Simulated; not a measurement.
## The antisite N_Al in AlN (F-43m) at charge 0

How does the lattice of AlN (F-43m) respond to N_Al at charge 0, and which states lie at the filling edge? The model is a cell of 54 host atoms with 1 Al taken out and 1 N put in.

Calculated with an electronic-structure code; plane-wave PAW DFT, r2SCAN; relaxation and single points of a defect supercell.

## (1) The starting structure

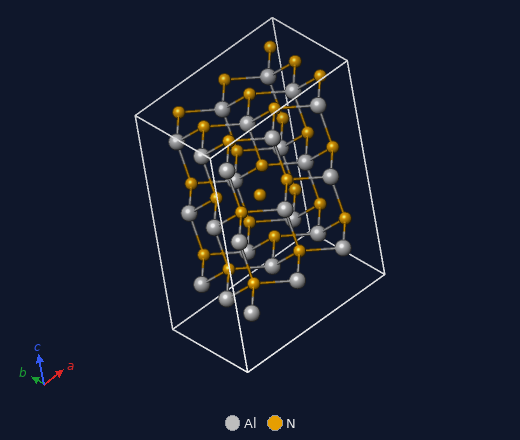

Start, viewed slightly off an axis; aluminium light grey, nitrogen orange.

The cell holds 54 atoms: 26 Al and 28 N. Cell: a = 9.269 Å, b = 9.269 Å, c = 9.269 Å, α = 60.0°, β = 60.0°, γ = 60.0°. It derives from AlN (space group F-43m). Nearest the centre at fractional (0.333, 0.667, 0.667): N35 at 0.00 Å, N34 at 1.89 Å, N30 at 1.89 Å, N18 at 1.89 Å, N36 at 1.89 Å, Al23 at 3.09 Å, Al31 at 3.09 Å, Al5 at 3.09 Å.

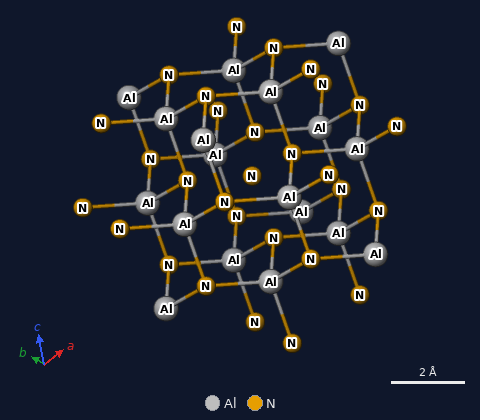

The atoms within 5 Å of the centre.

As a file:

```xyz
54
Lattice="0.0000 6.5542 6.5542 6.5542 0.0000 6.5542 6.5542 6.5542 0.0000" Properties=species:S:1:pos:R:3 pbc="T T T"
Al    0.0000    0.0000    0.0000
N     1.0924    1.0924    1.0924
Al    2.1847    2.1847    0.0000
N     3.2771    3.2771    1.0924
Al    4.3695    4.3695    0.0000
N     5.4618    5.4618    1.0924
Al    2.1847    0.0000    2.1847
N     3.2771    1.0924    3.2771
Al    4.3695    2.1847    2.1847
N     5.4618    3.2771    3.2771
Al    6.5542    4.3695    2.1847
N     7.6466    5.4618    3.2771
Al    4.3695    0.0000    4.3695
N     5.4618    1.0924    5.4618
Al    6.5542    2.1847    4.3695
N     7.6466    3.2771    5.4618
Al    8.7389    4.3695    4.3695
N     9.8313    5.4618    5.4618
Al    0.0000    2.1847    2.1847
N     1.0924    3.2771    3.2771
Al    2.1847    4.3695    2.1847
N     3.2771    5.4618    3.2771
Al    4.3695    6.5542    2.1847
N     5.4618    7.6466    3.2771
Al    2.1847    2.1847    4.3695
N     3.2771    3.2771    5.4618
Al    4.3695    4.3695    4.3695
N     5.4618    5.4618    5.4618
Al    6.5542    6.5542    4.3695
N     7.6466    7.6466    5.4618
Al    4.3695    2.1847    6.5542
N     5.4618    3.2771    7.6466
Al    6.5542    4.3695    6.5542
N     7.6466    5.4618    7.6466
N     8.7389    6.5542    6.5542
N     9.8313    7.6466    7.6466
Al    0.0000    4.3695    4.3695
N     1.0924    5.4618    5.4618
Al    2.1847    6.5542    4.3695
N     3.2771    7.6466    5.4618
Al    4.3695    8.7389    4.3695
N     5.4618    9.8313    5.4618
Al    2.1847    4.3695    6.5542
N     3.2771    5.4618    7.6466
Al    4.3695    6.5542    6.5542
N     5.4618    7.6466    7.6466
Al    6.5542    8.7389    6.5542
N     7.6466    9.8313    7.6466
Al    4.3695    4.3695    8.7389
N     5.4618    5.4618    9.8313
Al    6.5542    6.5542    8.7389
N     7.6466    7.6466    9.8313
Al    8.7389    8.7389    8.7389
N     9.8313    9.8313    9.8313
```

Screening for the image-charge correction: ε∞ = 4.64, ε0 = 8.51, computed on the host (DFPT, PBEsol, on the r2SCAN cell), and a cell off the functional's own equilibrium shifts the ionic part.

The cell's shortest repeat is 9.3 Å.

## (2) Relaxing the atoms, r2SCAN

Each atom starts 0.05 Å or so off its site in a random direction: a symmetric start keeps its symmetry, and would miss off-centre moves and Jahn–Teller distortions. Forces are taken at one point at (¼, ¼, ¼).

Input file q0.relax/input.yaml:

```yaml
crystal:
  lattice:
    - [0.0, 2.18472995, 2.18472995]
    - [2.18472995, 0.0, 2.18472995]
    - [2.18472995, 2.18472995, 0.0]
  atoms:
    - { symbol: Al, position: [0.0, 0.0, 0.0] }
    - { symbol: "N", position: [0.25, 0.25, 0.25] }
  supercell: [3, 3, 3]
  defects: [{ substitution: { at: 34, symbol: "N" } }]
basis:
  ecutwfc: 500
  xc_grid: 2
hamiltonian:
  xc: r2scan
  pseudopotentials: { kind: paw, paw: { folder: soft_1 } }
kpoints:
  mp_grid: { grid: [1, 1, 1], shift: [0.25, 0.25, 0.25] }
scf:
  occupations: { method: fixed }
  max_iter: 60
output:
  forces: true
  charged_corrections: { epsilon: 4.64, static_epsilon: 8.51 }
relax:
  f_tol: 0.02
  max_steps: 80
  random_displacement: { amplitude: 0.05, seed: 2583 }
checkpoint:
  write: "../q0.relax.run"
  compress: false
  write_wavefunctions: true
  write_every: 100000
```

Run with:

```console
$ dft run input.yaml --threads 4 --pin off --max-ram 7536MiB --backend cpu --events-out ev --progress --plain --runs-dir out
```

Numbers of over 12 decimals in the logs are rounded to 6 here.

Log:

```text
[... repeated set-up lines and file paths are left out, and long positions are rounded to six places ...]
Engine: dft, aarch64-unknown-linux-gnu
Pseudopotentials: kind: paw
Pseudopotential: Al, paw, valence charge 3, recommended cutoff 500 eV (meta_gga), soft_1/Al.paw
Pseudopotential: N, paw, valence charge 5, recommended cutoff 500 eV (meta_gga), soft_1/N.paw
Functional definition: r2SCAN
  parameter k0 = 0.174
  parameter k1 = 0.065
  parameter a1 = 4.9479
  exchange = r2scan_x(k0 = k0, k1 = k1, a1 = a1)
  correlation = r2scan_c
Crystal: 54 atoms, lattice volume = 563.102 Å³
Basis set: ecut = 500 eV, 14331 PW (Γ), exchange–correlation on 144×144×144 points (8 copies of the dense FFT grid, shifted against one another)
Bands: 163, of which v1, the nominal top of the filled ones, is band 109 counted from 1 (108 counted from 0)
Symmetry: 1 space group operations
k-points: 1
Non-local potential: Al, projectors of the file, l = 0: 2, l = 1: 2, l = 2: 1
Non-local potential: N, projectors of the file, l = 0: 2, l = 1: 2, l = 2: 1
PAW form: soft (Blöchl's): semilocal exchange-correlation on the pseudo side does not see the compensation charge
PAW frozen core: Al, regenerated for the run's functional (the file was generated under x = pbe(κ = 0.804, μ = 0.219515), c = pbe(β = 0.066725))
PAW frozen core: N, regenerated for the run's functional (the file was generated under x = pbe(κ = 0.804, μ = 0.219515), c = pbe(β = 0.066725))
PAW one-centre angular grid: Al, 302 points (default); XC on 160 Gauss nodes
PAW one-centre angular grid: N, 302 points (default); XC on 160 Gauss nodes
Initial density: superposition of atomic densities (chi_scale 0.1, normalization cell, long waves kept (reshape's long-wave potential 0.31 eV rms))
Initial wavefunctions: pseudopotential atomic-orbital guess
Functional: x = r2scan, c = r2scan; τ floored in thin density (d = 2e-4 eV/Å³)
SCF iter   1: F=—  HF=-24931.441543 eV  |F-HF|=—  |Δ(HF+E_count)|=         —  Δρ=1.43e-1  dr2=1.53e2  dr2_τ=1.58e1  ethr=3.10e-3  ⟨swp⟩=5.0  Hψ=537  notcnv=0  defer=50
preconditioner: auto → Resta (q_TF=auto, 2.329 Å⁻¹)  ε∞=3.3  [insulator: Δε(μ)=1.948 eV  Ē_g=15.090 eV  n_scr=112 (ndim 8)  ℏωp=23.1 eV  f_vac=0.000  ε∞_Penn≈3.3]
SCF iter   2: F=—  HF=-24896.520021 eV  |F-HF|=—  |Δ(HF+E_count)|=    3.49e1  Δρ=6.25e-2  dr2=1.65e1  dr2_τ=5.09e0  ethr=3.10e-3  ⟨swp⟩=4.0  Hψ=337  notcnv=0  defer=51
SCF iter   3: F=—  HF=-24897.955343 eV  |F-HF|=—  |Δ(HF+E_count)|=    1.44e0  Δρ=3.50e-2  dr2=6.58e0  dr2_τ=9.38e-1  ethr=3.10e-3  ⟨swp⟩=3.0  Hψ=290  notcnv=0  defer=50
SCF iter   4: F=—  HF=-24897.810092 eV  |F-HF|=—  |Δ(HF+E_count)|=   1.45e-1  Δρ=1.70e-2  dr2=1.21e0  dr2_τ=1.62e-1  ethr=3.02e-3  ⟨swp⟩=3.0  Hψ=285  notcnv=0  defer=52
SCF iter   5: F=—  HF=-24897.806024 eV  |F-HF|=—  |Δ(HF+E_count)|=   4.07e-3  Δρ=2.41e-3  dr2=2.44e-2  dr2_τ=2.19e-3  ethr=5.54e-4  ⟨swp⟩=2.0  Hψ=201  notcnv=0  defer=51
SCF iter   6: F=—  HF=-24897.813238 eV  |F-HF|=—  |Δ(HF+E_count)|=   7.21e-3  Δρ=7.13e-4  dr2=2.81e-3  dr2_τ=3.68e-4  ethr=1.12e-5  ⟨swp⟩=3.0  Hψ=202  notcnv=0  defer=52
SCF iter   7: F=—  HF=-24897.813209 eV  |F-HF|=—  |Δ(HF+E_count)|=   2.94e-5  Δρ=2.79e-4  dr2=4.60e-4  dr2_τ=4.65e-5  ethr=1.29e-6  ⟨swp⟩=2.0  Hψ=245  notcnv=0  defer=52
SCF iter   8: F=—  HF=-24897.813226 eV  |F-HF|=—  |Δ(HF+E_count)|=   1.70e-5  Δρ=1.02e-4  dr2=6.40e-5  dr2_τ=8.64e-6  ethr=2.11e-7  ⟨swp⟩=2.0  Hψ=225  notcnv=0  defer=52
SCF iter   9: F=-24897.813217 eV  HF=-24897.813219 eV  |F-HF|=2.38e-6  |Δ(HF+E_count)|=   6.42e-6  Δρ=3.38e-5  dr2=5.73e-6  dr2_τ=6.41e-7  ethr=4.59e-9  ⟨swp⟩=4.0  Hψ=429  notcnv=0
SCF 1 converged in 9 iterations: F = -24897.813217 eV  dr2 = 5.73e-6
  greatest PAW one-centre occupation: 0.905 electrons in one spin orbital (limit 2), on the N atom at site 34 (counted from 0), in its partial waves of l = 0
relax step   1: F+E_penalty+E_count = -24897.81321684 eV  Δ(F+E_penalty+E_count) = +0.000e0 eV  max|allowed force component| = 1.996e0 eV/Å  Δτ_max = 0.0000 Å  (9 SCF iters, dr2 threshold 1.00e-5 eV, accepted)
[... the SCF cycles and remarks between the steps are left out from here to the last step ...]
relax step   2: F+E_penalty+E_count = -24898.89090005 eV  Δ(F+E_penalty+E_count) = -1.078e0 eV  max|allowed force component| = 1.092e0 eV/Å  Δτ_max = 0.0516 Å  (7 SCF iters, dr2 threshold 1.00e-4 eV, accepted)
relax step   3: F+E_penalty+E_count = -24899.40241574 eV  Δ(F+E_penalty+E_count) = -5.115e-1 eV  max|allowed force component| = 7.669e-1 eV/Å  Δτ_max = 0.2000 Å  (8 SCF iters, dr2 threshold 7.45e-5 eV, accepted)
relax step   4: F+E_penalty+E_count = -24899.61469934 eV  Δ(F+E_penalty+E_count) = -2.123e-1 eV  max|allowed force component| = 1.231e0 eV/Å  Δτ_max = 0.1693 Å  (7 SCF iters, dr2 threshold 1.00e-4 eV, accepted)
relax step   5: F+E_penalty+E_count = -24899.61315863 eV  Δ(F+E_penalty+E_count) = +1.541e-3 eV  max|allowed force component| = 9.907e-1 eV/Å  Δτ_max = 0.1309 Å  (7 SCF iters, dr2 threshold 1.00e-4 eV, rejected (line search))
relax step   6: F+E_penalty+E_count = -24899.68853006 eV  Δ(F+E_penalty+E_count) = -7.383e-2 eV  max|allowed force component| = 2.134e-1 eV/Å  Δτ_max = 0.0637 Å  (9 SCF iters, accepted)
relax step   7: F+E_penalty+E_count = -24899.70096545 eV  Δ(F+E_penalty+E_count) = -1.244e-2 eV  max|allowed force component| = 1.158e-1 eV/Å  Δτ_max = 0.0492 Å  (7 SCF iters, dr2 threshold 2.85e-6 eV, accepted)
relax step   8: F+E_penalty+E_count = -24899.70644290 eV  Δ(F+E_penalty+E_count) = -5.477e-3 eV  max|allowed force component| = 1.585e-1 eV/Å  Δτ_max = 0.0338 Å  (7 SCF iters, dr2 threshold 8.39e-7 eV, accepted)
relax step   9: F+E_penalty+E_count = -24899.72176142 eV  Δ(F+E_penalty+E_count) = -1.532e-2 eV  max|allowed force component| = 3.684e-1 eV/Å  Δτ_max = 0.0625 Å  (7 SCF iters, dr2 threshold 7.41e-6 eV, accepted)
relax step  10: F+E_penalty+E_count = -24899.84986636 eV  Δ(F+E_penalty+E_count) = -1.281e-1 eV  max|allowed force component| = 8.767e-1 eV/Å  Δτ_max = 0.2000 Å  (8 SCF iters, dr2 threshold 1.00e-4 eV, accepted)
relax step  11: F+E_penalty+E_count = -24899.70278483 eV  Δ(F+E_penalty+E_count) = +1.471e-1 eV  max|allowed force component| = 1.540e0 eV/Å  Δτ_max = 0.1963 Å  (7 SCF iters, dr2 threshold 1.00e-4 eV, rejected (line search))
relax step  12: F+E_penalty+E_count = -24899.92902473 eV  Δ(F+E_penalty+E_count) = -7.916e-2 eV  max|allowed force component| = 1.921e-1 eV/Å  Δτ_max = 0.0982 Å  (10 SCF iters, accepted)
relax step  13: F+E_penalty+E_count = -24899.93642586 eV  Δ(F+E_penalty+E_count) = -7.401e-3 eV  max|allowed force component| = 2.967e-2 eV/Å  Δτ_max = 0.0158 Å  (7 SCF iters, dr2 threshold 2.31e-6 eV, accepted)
SCF iter   1: F=—  HF=-24899.937088 eV  |F-HF|=—  |Δ(HF+E_count)|=         —  Δρ=2.32e-4  dr2=3.55e-4  dr2_τ=5.11e-4  ethr=4.46e-6  ⟨swp⟩=4.0  Hψ=324  notcnv=0  defer=52
SCF iter   2: F=—  HF=-24899.937028 eV  |F-HF|=—  |Δ(HF+E_count)|=   6.02e-5  Δρ=1.26e-4  dr2=8.16e-5  dr2_τ=9.21e-6  ethr=1.63e-7  ⟨swp⟩=2.0  Hψ=280  notcnv=0  defer=45
SCF iter   3: F=—  HF=-24899.936784 eV  |F-HF|=—  |Δ(HF+E_count)|=   2.44e-4  Δρ=7.10e-5  dr2=2.88e-5  dr2_τ=3.23e-6  ethr=3.74e-8  ⟨swp⟩=2.0  Hψ=227  notcnv=0  defer=45
SCF iter   4: F=—  HF=-24899.936782 eV  |F-HF|=—  |Δ(HF+E_count)|=   2.12e-6  Δρ=3.78e-5  dr2=1.16e-5  dr2_τ=1.37e-6  ethr=1.32e-8  ⟨swp⟩=2.0  Hψ=227  notcnv=0  defer=45
SCF iter   5: F=—  HF=-24899.936781 eV  |F-HF|=—  |Δ(HF+E_count)|=   1.32e-6  Δρ=1.06e-5  dr2=5.69e-7  dr2_τ=2.87e-8  ethr=5.32e-9  ⟨swp⟩=2.0  Hψ=200  notcnv=0  defer=45
SCF iter   6: F=-24899.936781 eV  HF=-24899.936781 eV  |F-HF|=2.24e-8  |Δ(HF+E_count)|=   6.21e-8  Δρ=2.81e-6  dr2=4.93e-8  dr2_τ=6.68e-9  ethr=4.59e-11  ⟨swp⟩=3.0  Hψ=506  notcnv=0
SCF 14 converged in 6 iterations: F = -24899.936781 eV  dr2 = 4.93e-8
relax step  14: F+E_penalty+E_count = -24899.93678073 eV  Δ(F+E_penalty+E_count) = -3.549e-4 eV  max|allowed force component| = 9.688e-3 eV/Å  Δτ_max = 0.0026 Å  (6 SCF iters, accepted)
NSCF: frozen V_eff on 1 k-points
the band table was solved once a step of the walk had ended and its energy, with any forces and stress, was formed, with the checks that follow a solve (927 applications of the Hamiltonian). They found nothing against the state; [...]
iter 1 solved again at ethr=2.27e-11 eV; its pass at ethr=3.10e-3 eV (dr2=4.95e-8 eV) is discarded
SCF iter   1: F=—  HF=-24899.936781 eV  |F-HF|=—  |Δ(HF+E_count)|=         —  Δρ=2.81e-6  dr2=4.93e-8  dr2_τ=6.68e-9  ethr=2.27e-11  ⟨swp⟩=1.0  Hψ=455  notcnv=0
SCF iter   2: F=-24899.936781 eV  HF=-24899.936781 eV  |F-HF|=2.89e-9  |Δ(HF+E_count)|=   1.44e-9  Δρ=1.38e-6  dr2=1.28e-8  dr2_τ=1.92e-9  ethr=2.26e-11  ⟨swp⟩=4.0  Hψ=386  notcnv=0
SCF 15 converged in 2 iterations: F = -24899.936781 eV  dr2 = 1.28e-8
NSCF: frozen V_eff on 1 k-points
the band table was solved once a step of the walk had ended and its energy, with any forces and stress, was formed, with the checks that follow a solve (653 applications of the Hamiltonian). They found nothing against the state; [...]
SCF converged after 2 iterations
Free energy (F): -24899.936781 eV
Harris-Foulkes:  -24899.936781 eV  (|F-HF|=2.89e-9)
Internal energy: -24899.936781 eV  (E = F + TS)
E sigma→0 (E₀):  -24899.936781 eV
Fermi energy:    7.656349 eV
--- Per-component energies (eV) ---
  E_band       = 263.038099
  E_kinetic    = 4354.970560
  E_local      = -5950.057371  (includes V_loc(G=0)·N_el)
  E_nonlocal   = 1206.248729
  E_hartree    = 2191.571682
  E_xc         = -2616.002329
  E_vxc        = -3224.695502  (∫ρ·V_xc dr)
  E_paw        = -15987.941324  (= ΣΔE_a)
  E_vpaw       = -680.121246  (= ΣTr[D̂ρ^β])
  E_aug_tail   = -0.000152  (compensation charges beyond the density's cutoff)
  E_vtau       = 173.550147  (kinetic-family band-sum trace: ∫τ·v_τ [+ j·A + Jᵃ·Aᵃ] dr)
  E_ewald      = -8096.335951
  E_core_change = -2.390625  (= ΣΔE_core)
  E_smearing   = -0.000000  (= −TS)
  E_closure    = 0.000000  (closes the sum)
  Σ components = -24899.936781   (vs F -24899.936781, Δ=0.00e0)
--- Forces (eV/Å), atoms counted from 1 ---
  atom   1  Al     0.00101463     0.00029290    -0.00133539
  atom   2  N      0.00008432     0.00023044     0.00116391
  [... 2 atoms left out ...]
  atom   5  Al    -0.00119083    -0.00090845     0.00291424
  [... 7 atoms left out ...]
  atom  13  Al    -0.00279171     0.00278817     0.00000129
  [... 4 atoms left out ...]
  atom  18  N     -0.00357487     0.00212307     0.00095332
  [... 4 atoms left out ...]
  atom  23  Al     0.00355226    -0.00159443     0.00356582
  [... 6 atoms left out ...]
  atom  30  N     -0.00131154     0.00364420     0.00043492
  atom  31  Al     0.00092364     0.00153768    -0.00435876
  [... 2 atoms left out ...]
  atom  34  N     -0.00118914     0.00252986    -0.00420200
  atom  35  N      0.00334768    -0.00202116     0.00143241
  atom  36  N     -0.00982657    -0.00307213    -0.00822470
  [... 16 atoms left out ...]
  atom  53  Al    -0.00220077     0.00090261    -0.00006311
  [... 1 atom left out ...]
  max |Σ_I F_I| component: 1.52e-2 eV/Å
--- Band table (eV) ---
  k-point 0: bands = ["-14.0324", "-9.0062", "-8.2864", "-7.9559", [... 155 left out ...] "17.8395", "17.8999", "17.9003", "18.3524"]
--- Relaxed structure (14 steps of the walk, 12 accepted, 0 SCFs on fresh bases) ---
  F+E_penalty+E_count = -24899.93678073 eV   max|allowed force component| = 9.688e-3 eV/Å
  atoms:
    - { symbol: Al, position: [-0.001410, -0.000150, 0.000441] }
    - { symbol: N, position: [0.082585, 0.082958, 0.083552] }
    [... 2 atoms left out ...]
    - { symbol: Al, position: [-0.001718, -0.000211, 0.666120] }
    [... 7 atoms left out ...]
    - { symbol: Al, position: [-0.001725, 0.665552, 0.000378] }
    [... 4 atoms left out ...]
    - { symbol: N, position: [0.061227, 0.759488, 0.760070] }
    [... 4 atoms left out ...]
    - { symbol: Al, position: [0.326526, 0.012757, 0.660050] }
    [... 6 atoms left out ...]
    - { symbol: N, position: [0.426482, 0.394323, 0.760018] }
    - { symbol: Al, position: [0.326529, 0.659490, 0.013358] }
    [... 2 atoms left out ...]
    - { symbol: N, position: [0.426541, 0.759496, 0.394751] }
    - { symbol: N, position: [0.351115, 0.684070, 0.684623] }
    - { symbol: N, position: [0.407636, 0.740642, 0.741172] }
    [... 16 atoms left out ...]
    - { symbol: Al, position: [0.679855, 0.659481, 0.660041] }
    [... 1 atom left out ...]
```

It took 1.7 min on 4 threads of Arm Neoverse V2, shared host; peak memory 1.1 GiB; 6.4 min of CPU time.

Relaxation path:

| step | energy less that of the first step (eV) | largest force component (eV/Å) |
| --- | --- | --- |
| 1 | 0.0000 | 1.9961 |
| 2 | -1.0777 | 1.0917 |
| 3 | -1.5892 | 0.7669 |
| 4 | -1.8015 | 1.2311 |
| 5 | -1.7999 | 0.9907 |
| 6 | -1.8753 | 0.2134 |
| 7 | -1.8877 | 0.1158 |
| 8 | -1.8932 | 0.1585 |
| 9 | -1.9085 | 0.3684 |
| 10 | -2.0366 | 0.8767 |
| 11 | -1.8896 | 1.5398 |
| 12 | -2.1158 | 0.1921 |
| 13 | -2.1232 | 0.0297 |
| 14 | -2.1236 | 0.0097 |

Relaxation steps 5, 11 were tried and not accepted.

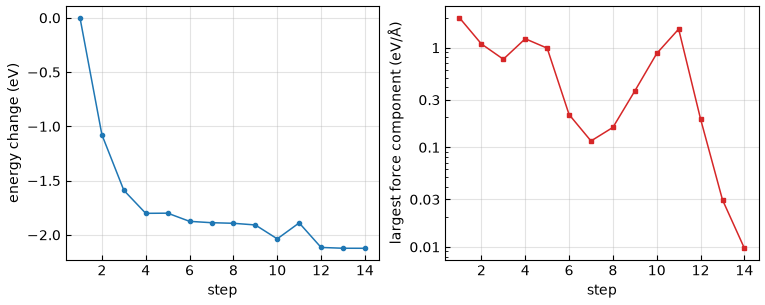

Energy and largest force along the relaxation.

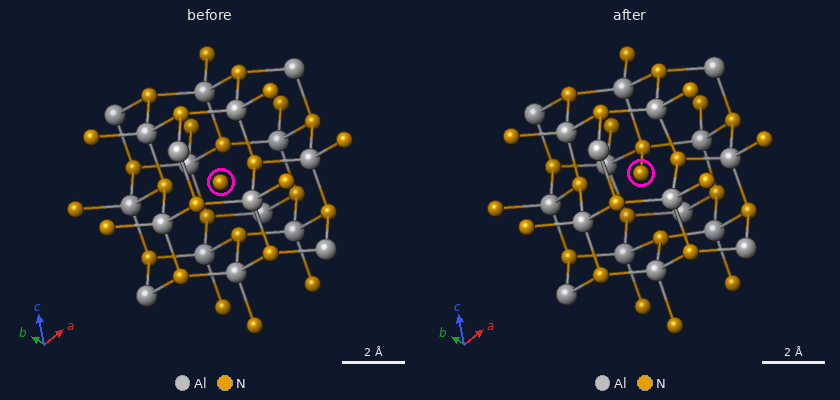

Before and after: the atoms that start within 5 Å of the centre. N35, which moves most, is ringed if it is among them.

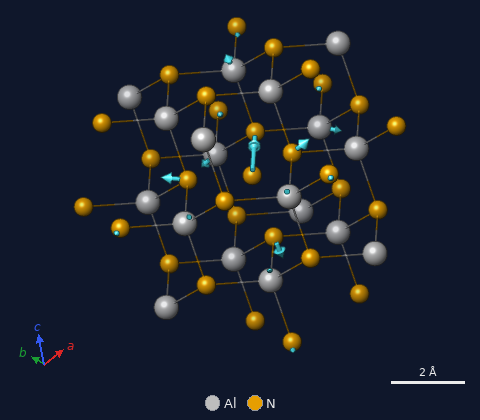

Displacements in the relaxation from the typed sites near the centre, exaggerated, the mean shift taken out; the longest in the cell stands for 0.40 Å.

The atoms that moved most (Å, from the sites as typed, ahead of the random displacement, the mean shift of all atoms taken out):

| atom | dx | dy | dz | length |
| --- | --- | --- | --- | --- |
| N35 | 0.234 | 0.234 | 0.234 | 0.405 |
| N36 | -0.117 | -0.118 | -0.117 | 0.204 |
| N34 | -0.080 | -0.080 | 0.130 | 0.172 |
| N18 | 0.130 | -0.080 | -0.080 | 0.172 |
| N30 | -0.079 | 0.129 | -0.079 | 0.171 |
| Al53 | -0.089 | 0.042 | 0.042 | 0.107 |
| Al31 | 0.042 | 0.042 | -0.089 | 0.107 |
| Al23 | 0.042 | -0.089 | 0.042 | 0.107 |

The largest force component ends at 0.0097 eV/Å, within the tolerance of 0.02 eV/Å. The energy fell by 2.12 eV, counted from the randomly displaced start.

Neighbours of N35 at the end:

| atom | distance (Å) |
| --- | --- |
| N36 | 1.284 |
| N30 | 2.219 |
| N34 | 2.220 |
| N18 | 2.220 |
| Al23 | 2.837 |
| Al31 | 2.838 |
| Al53 | 2.838 |
| Al47 | 3.127 |
| Al25 | 3.127 |
| Al21 | 3.127 |
| Al5 | 3.127 |
| Al51 | 3.127 |
| Al13 | 3.127 |

Among the atoms that came to bonding distance: N36–N35 1.28 Å (from 1.89).

(Part 1 of 2 ends here.)

[Logs are printed without paths, hosts, clocks, repeated set-up lines and the standing remarks that a program may print on its own settings, such as how far it seeks lower states.]

[Hosts, paths, dates, database ids (printed as entryN), source tags and the programs' standing remarks are cut or masked in the printed files.]

[A defect's name tells the site on which it was built; relaxed atoms can leave that site.]

[For some hosts the program warned that the k-mesh of the response run may be too coarse for force constants and the static dielectric constant; such warnings are not shown here.]
